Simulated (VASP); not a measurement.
# AlN: electron bands, by element

AlN, hexagonal, space group P6₃mc (No. 186), a = 3.104 Å and c = 4.978 Å. Calculated in VASP with the r²SCAN functional (8 × 8 × 5 k-points). The size of the dots shows how much of each state lies on each element, as shares of the weight projected on atoms.

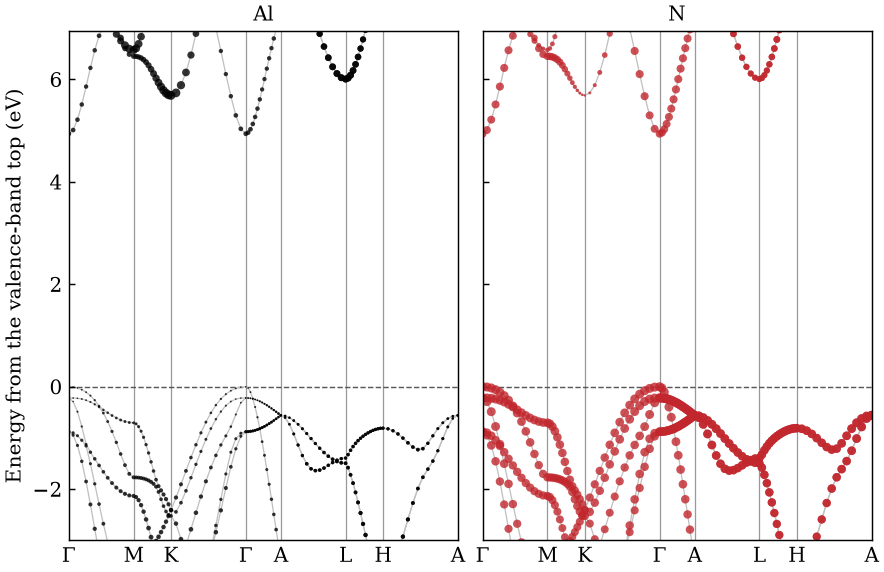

At the valence-band top, at Γ, 97 % of the weight lies on N and 3 % on Al. At the conduction-band bottom, at Γ, 73 % of the weight lies on N and 27 % on Al. Both band edges lie at Γ on this path. The smallest gap on the path, 4.94 eV, is a vertical one to within 0.01 eV.

Run time: 35 s on 4 MPI ranks of Intel Xeon 6975P-C (Granite Rapids), shared host (VASP, SCF and bands, r2SCAN, AlN, 4 atoms, k-mesh 8×8×5, cutoff 520 eV).
